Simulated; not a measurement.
## Molecular dynamics, with input and output: C7H7 (charge +1) (part 1 of 3)

The run: molecular dynamics of C7H7, charge +1, SMILES c1ccc[cH+]cc1. Method and program: RKS r2SCAN/def2-SVP.

The geometry comes from this level: PBE0-D4/def2-TZVP.

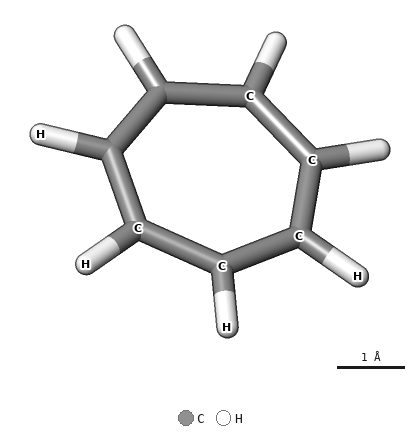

The input geometry (stick view, seen at a tilt).

### Results in brief

```json
{"quantity": "outcome", "value": "finished"}
{"quantity": "mean temperature over the second half", "value": "341 K"}
{"quantity": "trajectory", "value": "30 steps, 30 fs"}
{"quantity": "ensemble", "value": "nvt_langevin"}
{"quantity": "temperature in the input", "value": "500 K"}
{"quantity": "time step", "value": "1 fs"}
{"quantity": "potential energy (last step)", "value": "−7354.7660 eV"}
{"quantity": "SCF solution under orbital rotations (last step)", "value": "stable"}
{"quantity": "largest force (length of the vector) (last step)", "value": "3.274 eV/Å"}
{"quantity": "hardware", "value": "4 threads of Arm Neoverse V2, 23 GiB of memory available, shared host"}
{"quantity": "wall time", "value": "79 s (CPU time 5.1 min)"}
{"quantity": "peak memory", "value": "0.2 GiB"}
```

### Remarks

So short a trajectory is not equilibrated. The logged temperature at the start can lie below the typed one, since it is counted over all degrees of freedom. The temperature stays far from the 500 K of the thermostat over the second half: the run isn't equilibrated.

### Input
```yaml
crystal:
  periodic: [false, false, false]
  atoms:
    - {symbol: C, position_ang: [-0.535834, -1.145821, 0.980874]}
    - {symbol: C, position_ang: [0.836068, -0.929293, 0.999802]}
    - {symbol: C, position_ang: [1.578351, -0.012866, 0.265984]}
    - {symbol: C, position_ang: [1.132116, 0.913181, -0.668173]}
    - {symbol: C, position_ang: [-0.166600, 1.151532, -1.099264]}
    - {symbol: C, position_ang: [-1.339895, 0.522828, -0.702492]}
    - {symbol: C, position_ang: [-1.504217, -0.499511, 0.223338]}
    - {symbol: H, position_ang: [-0.899275, -1.923035, 1.646131]}
    - {symbol: H, position_ang: [1.403139, -1.559684, 1.677857]}
    - {symbol: H, position_ang: [2.648914, -0.021548, 0.446373]}
    - {symbol: H, position_ang: [1.900009, 1.532595, -1.121362]}
    - {symbol: H, position_ang: [-0.279559, 1.932540, -1.844912]}
    - {symbol: H, position_ang: [-2.248707, 0.877365, -1.179019]}
    - {symbol: H, position_ang: [-2.524510, -0.838292, 0.374843]}
basis:
  gaussian: {orbitals: def2-SVP}
total_charge: 1
hamiltonian: {xc: {name: r2SCAN}}
md: {timestep: 1 fs, n_steps: 30, ensemble: nvt_langevin, temperature: 500, initial_velocities: maxwell_boltzmann, friction: 0.01, seed: 148}
```

Run as:
```bash
dft run in.yaml --threads 4 --pin off --events-out ev --progress --plain --max-ram 11315MiB
```

### The program's output
```
Functional definition: r2SCAN
  name "r2SCAN"
  cite "Furness, Kaplan, Ning, Perdew & Sun, J. Phys. Chem. Lett. 11, 8208 (2020) doi:10.1021/acs.jpclett.0c02405"
  cite "Furness, Kaplan, Ning, Perdew & Sun, J. Phys. Chem. Lett. 11, 9248 (2020) doi:10.1021/acs.jpclett.0c03077"
  parent r2scan
  parameter k0 = 0.174
  parameter k1 = 0.065
  parameter a1 = 4.9479
  exchange = r2scan_x(k0 = k0, k1 = k1, a1 = a1)
  correlation = r2scan_c
1512 factors; their error is unknown
mean field evaluation 1: about -7344.2430 eV, gradient 6.2e1 eV
mean field evaluation 2: about -7342.9685 eV, gradient 6.9e1 eV
mean field evaluation 4: about -7355.3772 eV, gradient 6.2e-1 eV
mean field evaluation 8: about -7355.2862 eV, gradient 9.8e-2 eV
mean field evaluation 16: about -7355.2862 eV, gradient 1.1e-5 eV
mean field -7355.28619195 eV, -270.3017819622 hartree, gradient 1.1e-5 eV, S^2 0.000000; 0 other end points of the search recorded, 0 dependent functions left out
the calculation of the forces begins
reference -7355.28620149 eV, -270.3017823126 hartree; 24, 24 occupied and 109, 109 virtual orbitals, 1512 factors
md step     0: t =     0.00 fs  T =   464.3 K  F+E_penalty+E_count = -7355.28619195 eV  E_kin = 0.840190 eV  (28 SCF iters)
these checks for a lower state are left out or cut short: starts, cluster_reference, orbital_swaps, neighbouring_geometries, increment
1512 factors; their error is unknown
mean field -7355.19393681 eV, -270.2983916482 hartree, gradient 2.7e-5 eV, S^2 0.000000; 0 other end points of the search recorded, 0 dependent functions left out
the calculation of the forces begins
reference -7355.19394637 eV, -270.2983919995 hartree; 24, 24 occupied and 109, 109 virtual orbitals, 1512 factors
md step     1: t =     1.00 fs  T =   427.6 K  F+E_penalty+E_count = -7355.19393681 eV  E_kin = 0.773855 eV  (31 SCF iters)
[... from here on the SCF iterations and repeated set-up lines of each step are left out, up to the last step ...]
md step     2: t =     2.00 fs  T =   314.7 K  F+E_penalty+E_count = -7355.01033947 eV  E_kin = 0.569543 eV  (32 SCF iters)
md step     3: t =     3.00 fs  T =   265.2 K  F+E_penalty+E_count = -7354.89907206 eV  E_kin = 0.479967 eV  (33 SCF iters)
md step     4: t =     4.00 fs  T =   249.5 K  F+E_penalty+E_count = -7354.84734585 eV  E_kin = 0.451466 eV  (33 SCF iters)
md step     5: t =     5.00 fs  T =   255.5 K  F+E_penalty+E_count = -7354.81155443 eV  E_kin = 0.462360 eV  (32 SCF iters)
md step     6: t =     6.00 fs  T =   232.9 K  F+E_penalty+E_count = -7354.78053080 eV  E_kin = 0.421509 eV  (32 SCF iters)
md step     7: t =     7.00 fs  T =   217.7 K  F+E_penalty+E_count = -7354.74709394 eV  E_kin = 0.394000 eV  (33 SCF iters)
md step     8: t =     8.00 fs  T =   214.8 K  F+E_penalty+E_count = -7354.74590903 eV  E_kin = 0.388792 eV  (33 SCF iters)
md step     9: t =     9.00 fs  T =   263.0 K  F+E_penalty+E_count = -7354.84770107 eV  E_kin = 0.475964 eV  (33 SCF iters)
md step    10: t =    10.00 fs  T =   359.8 K  F+E_penalty+E_count = -7354.98897411 eV  E_kin = 0.651041 eV  (34 SCF iters)
md step    11: t =    11.00 fs  T =   352.0 K  F+E_penalty+E_count = -7355.00054489 eV  E_kin = 0.636957 eV  (32 SCF iters)
md step    12: t =    12.00 fs  T =   281.4 K  F+E_penalty+E_count = -7354.88091980 eV  E_kin = 0.509284 eV  (34 SCF iters)
md step    13: t =    13.00 fs  T =   236.3 K  F+E_penalty+E_count = -7354.80206208 eV  E_kin = 0.427541 eV  (34 SCF iters)
md step    14: t =    14.00 fs  T =   233.4 K  F+E_penalty+E_count = -7354.80129057 eV  E_kin = 0.422344 eV  (33 SCF iters)
md step    15: t =    15.00 fs  T =   273.3 K  F+E_penalty+E_count = -7354.82517965 eV  E_kin = 0.494583 eV  (33 SCF iters)
md step    16: t =    16.00 fs  T =   303.0 K  F+E_penalty+E_count = -7354.83240409 eV  E_kin = 0.548382 eV  (33 SCF iters)
md step    17: t =    17.00 fs  T =   268.1 K  F+E_penalty+E_count = -7354.81673799 eV  E_kin = 0.485122 eV  (50 SCF iters)
md step    18: t =    18.00 fs  T =   300.7 K  F+E_penalty+E_count = -7354.80736234 eV  E_kin = 0.544140 eV  (33 SCF iters)
md step    19: t =    19.00 fs  T =   308.8 K  F+E_penalty+E_count = -7354.82661745 eV  E_kin = 0.558820 eV  (32 SCF iters)
md step    20: t =    20.00 fs  T =   363.5 K  F+E_penalty+E_count = -7354.87141686 eV  E_kin = 0.657890 eV  (32 SCF iters)
md step    21: t =    21.00 fs  T =   359.9 K  F+E_penalty+E_count = -7354.86465384 eV  E_kin = 0.651301 eV  (33 SCF iters)
md step    22: t =    22.00 fs  T =   334.9 K  F+E_penalty+E_count = -7354.81090589 eV  E_kin = 0.606103 eV  (32 SCF iters)
md step    23: t =    23.00 fs  T =   364.5 K  F+E_penalty+E_count = -7354.80313581 eV  E_kin = 0.659674 eV  (32 SCF iters)
md step    24: t =    24.00 fs  T =   369.7 K  F+E_penalty+E_count = -7354.82045845 eV  E_kin = 0.668958 eV  (32 SCF iters)
md step    25: t =    25.00 fs  T =   355.5 K  F+E_penalty+E_count = -7354.79620478 eV  E_kin = 0.643237 eV  (32 SCF iters)
md step    26: t =    26.00 fs  T =   339.6 K  F+E_penalty+E_count = -7354.77182726 eV  E_kin = 0.614540 eV  (33 SCF iters)
md step    27: t =    27.00 fs  T =   381.5 K  F+E_penalty+E_count = -7354.78204153 eV  E_kin = 0.690319 eV  (32 SCF iters)
md step    28: t =    28.00 fs  T =   387.2 K  F+E_penalty+E_count = -7354.79129430 eV  E_kin = 0.700659 eV  (32 SCF iters)
md step    29: t =    29.00 fs  T =   376.5 K  F+E_penalty+E_count = -7354.77085562 eV  E_kin = 0.681288 eV  (32 SCF iters)
these checks for a lower state are left out or cut short: starts, cluster_reference, orbital_swaps, neighbouring_geometries, increment
1512 factors; their error is unknown
mean field -7354.76596671 eV, -270.2826640372 hartree, gradient 9.8e-6 eV, S^2 0.000000; 0 other end points of the search recorded, 0 dependent functions left out
the calculation of the forces begins
reference -7354.76597627 eV, -270.2826643884 hartree; 24, 24 occupied and 109, 109 virtual orbitals, 1512 factors
1512 factors; their error is unknown
mean field evaluation 256: about -7354.7660 eV, gradient 2.9e-4 eV
mean field -7354.76596671 eV, -270.2826640372 hartree, gradient 1.0e-5 eV, S^2 0.000000; 1 other end points of the search recorded, 0 dependent functions left out
the calculation of the forces begins
reference -7354.76597627 eV, -270.2826643884 hartree; 24, 24 occupied and 109, 109 virtual orbitals, 1512 factors
md step    30: t =    30.00 fs  T =   371.4 K  F+E_penalty+E_count = -7354.76596671 eV  E_kin = 0.672047 eV  (50 SCF iters)
```

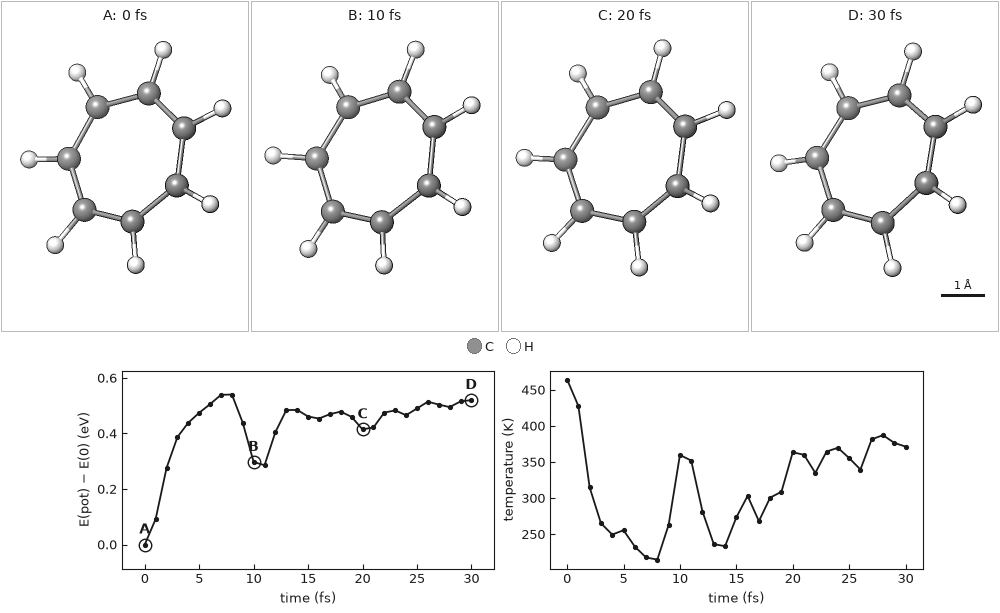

Frames of the molecular dynamics (ball-and-stick, seen at an oblique angle) above the curves, on which the letters mark them. The trajectory kept here has 31 frames over 30 fs. The temperature starts at 464 K, ranges from 215 to 464 K and averages 341 K over the second half. The potential energy ends 0.520 eV above its first value. After an unweighted best fit of the last frame on the first, the root-mean-square displacement is 0.11 Å, and H8 has moved furthest (0.22 Å).

```
Total energy: -7354.76597627 eV, -270.2826643884 hartree
Atom 0 at    -0.497514    -1.206712     1.044744 Å, force     1.911628     1.641057    -1.173176 eV/Å
Atom 1 at     0.901795    -0.916987     1.059197 Å, force    -2.267032     0.038401     0.128899 eV/Å
Atom 2 at     1.547252     0.044746     0.313413 Å, force    -0.219367     0.120338    -0.687923 eV/Å
Atom 3 at     1.021878     0.861728    -0.701351 Å, force     1.176820     0.119903    -0.199202 eV/Å
Atom 4 at    -0.242352     1.035402    -1.210113 Å, force    -0.290597     0.237169    -0.815123 eV/Å
Atom 5 at    -1.332705     0.364427    -0.729778 Å, force    -2.569101    -1.085097     1.490430 eV/Å
Atom 6 at    -1.498179    -0.582404     0.358064 Å, force    -0.736503     1.924777    -2.075368 eV/Å
Atom 7 at    -0.838089    -2.002676     1.588609 Å, force    -0.643196    -2.337619     2.200493 eV/Å
Atom 8 at     1.399646    -1.467713     1.829268 Å, force     1.008986    -0.513374     0.333962 eV/Å
Atom 9 at     2.613726     0.120735     0.421829 Å, force     0.741222     0.099757     0.318648 eV/Å
Atom 10 at     1.741544     1.436155    -1.263303 Å, force     0.788128     0.385184     0.045654 eV/Å
Atom 11 at    -0.376801     1.729546    -2.084238 Å, force     0.096456    -0.577492     0.798467 eV/Å
Atom 12 at    -2.309321     0.573480    -1.189285 Å, force     0.180186     0.198585    -0.188915 eV/Å
Atom 13 at    -2.569348    -0.799444     0.592924 Å, force     0.822370    -0.251588    -0.176846 eV/Å
Dipole moment:    -0.028803    -0.011982    -0.014018 e Å
```

### Trajectory as extended XYZ (Å, eV, eV/Å), 31 frames, from step=0 to step=30
```
14
Properties=species:S:1:pos:R:3:forces:R:3 step=0 time_fs=0.0 energy=-7355.28619 temperature=464.3
C    -0.5358   -1.1458    0.9809   -0.0580  -0.1245   0.1065
C     0.8361   -0.9293    0.9998    0.0907  -0.1009   0.1086
C     1.5784   -0.0129    0.2660    0.1715  -0.0012   0.0286
C     1.1321    0.9132   -0.6682    0.1231   0.0991  -0.0724
C    -0.1666    1.1515   -1.0993   -0.0182   0.1250  -0.1193
C    -1.3399    0.5228   -0.7025   -0.1454   0.0565  -0.0761
C    -1.5042   -0.4995    0.2233   -0.1639  -0.0541   0.0239
H    -0.8993   -1.9230    1.6461   -0.1204  -0.2571   0.2202
H     1.4031   -1.5597    1.6779    0.1877  -0.2084   0.2244
H     2.6489   -0.0215    0.4464    0.3541  -0.0030   0.0597
H     1.9000    1.5326   -1.1214    0.2542   0.2049  -0.1500
H    -0.2796    1.9325   -1.8449   -0.0374   0.2583  -0.2466
H    -2.2487    0.8774   -1.1790   -0.3007   0.1174  -0.1576
H    -2.5245   -0.8383    0.3748   -0.3374  -0.1122   0.0501
14
Properties=species:S:1:pos:R:3:forces:R:3 step=1 time_fs=1.0 energy=-7355.19394 temperature=427.6
C    -0.5273   -1.1473    0.9904   -1.0364  -0.7732   0.6187
C     0.8436   -0.9247    0.9974   -0.3526  -0.7520   0.4784
C     1.5690   -0.0102    0.2626    1.2677   0.0584   0.2251
C     1.1392    0.9100   -0.6683   -0.8436   0.5158  -0.4431
C    -0.1727    1.1519   -1.1063    0.7000  -1.2663   1.1866
C    -1.3455    0.5267   -0.7100   -0.2906  -0.3680   0.3514
C    -1.5027   -0.5026    0.2297   -0.2572   0.1099  -0.1641
H    -0.9436   -1.9392    1.6788    0.6298   0.6661  -0.5812
H     1.3911   -1.5861    1.6671    0.3229   0.0070   0.1464
H     2.6504   -0.0041    0.4508   -0.0396  -0.0666   0.0008
H     1.8887    1.5548   -1.1165    0.3461   0.1012  -0.1226
H    -0.2549    1.8930   -1.8337   -0.3157   1.5855  -1.4967
H    -2.2695    0.8731   -1.1695   -0.1570   0.1276  -0.1879
H    -2.5304   -0.8537    0.3838    0.0261   0.0547  -0.0119
14
Properties=species:S:1:pos:R:3:forces:R:3 step=2 time_fs=2.0 energy=-7355.01034 temperature=314.7
C    -0.5205   -1.1497    1.0002   -1.7708  -1.0598   0.8633
C     0.8505   -0.9212    0.9951   -0.7400  -1.3887   0.8383
C     1.5603   -0.0078    0.2589    2.3562   0.1045   0.4668
C     1.1453    0.9068   -0.6683   -1.4329   1.1499  -0.9556
C    -0.1794    1.1515   -1.1112    1.2482  -1.9327   1.8067
C    -1.3510    0.5295   -0.7165   -0.4736  -0.6811   0.7076
C    -1.5021   -0.5052    0.2368   -0.3360   0.2196  -0.3303
H    -0.9820   -1.9504    1.7081    1.1998   1.2124  -1.0842
H     1.3830   -1.6127    1.6552    0.4015   0.2475   0.0428
H     2.6553    0.0139    0.4563   -0.4940  -0.1443  -0.0794
H     1.8833    1.5816   -1.1176    0.1723  -0.2284   0.0665
H    -0.2322    1.8704   -1.8392   -0.4668   2.1961  -2.0945
H    -2.2885    0.8718   -1.1604   -0.0004   0.1051  -0.1974
H    -2.5368   -0.8677    0.3896    0.3364   0.1998  -0.0508
```
